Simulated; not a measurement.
# Spin waves in Sr₂CrO₄

Sr₂CrO₄ (space group I4/mmm, No. 139); a = 3.772 Å and c = 12.632 Å. Magnons computed with PBE with a Hubbard term (U − J = 3.5 eV on Cr, a chosen value on which the result depends), from exchange couplings between the atomic moments.

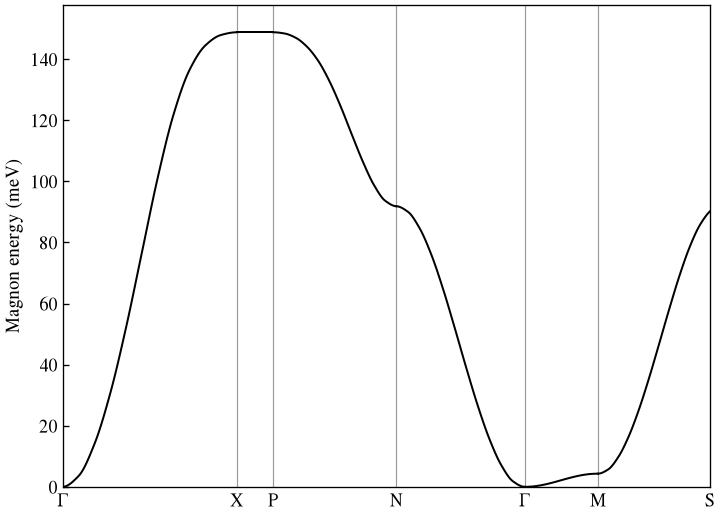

The order computed is ferromagnetic, with moments of 1.83 μB on Cr. It is the lowest of the few orders that were tried for this material, which needn't be the order found in nature. The one branch reaches up to 148.8 meV, at X and P. From Γ towards X the lowest branch starts as the square of the wavevector, as it should in a ferromagnet; the stiffness in that direction is about 310 meV Å². Spin–orbit coupling, which would open a small gap at Γ, and the damping by electron–hole excitations are left out. In a metal that damping can wash out the upper part of the spectrum.

The structure is taken as given: this run doesn't tell whether it is the form that the compound takes at room conditions.

The run (SCF, exchange couplings and bands, from a saved state, PBE+U, spin-polarised, Sr2CrO4, 7 atoms, k-mesh 10×10×10, cutoff 420 eV) took 13 min on 4 threads of Arm Neoverse V1, shared host. The earlier runs whose files it reads are not counted.
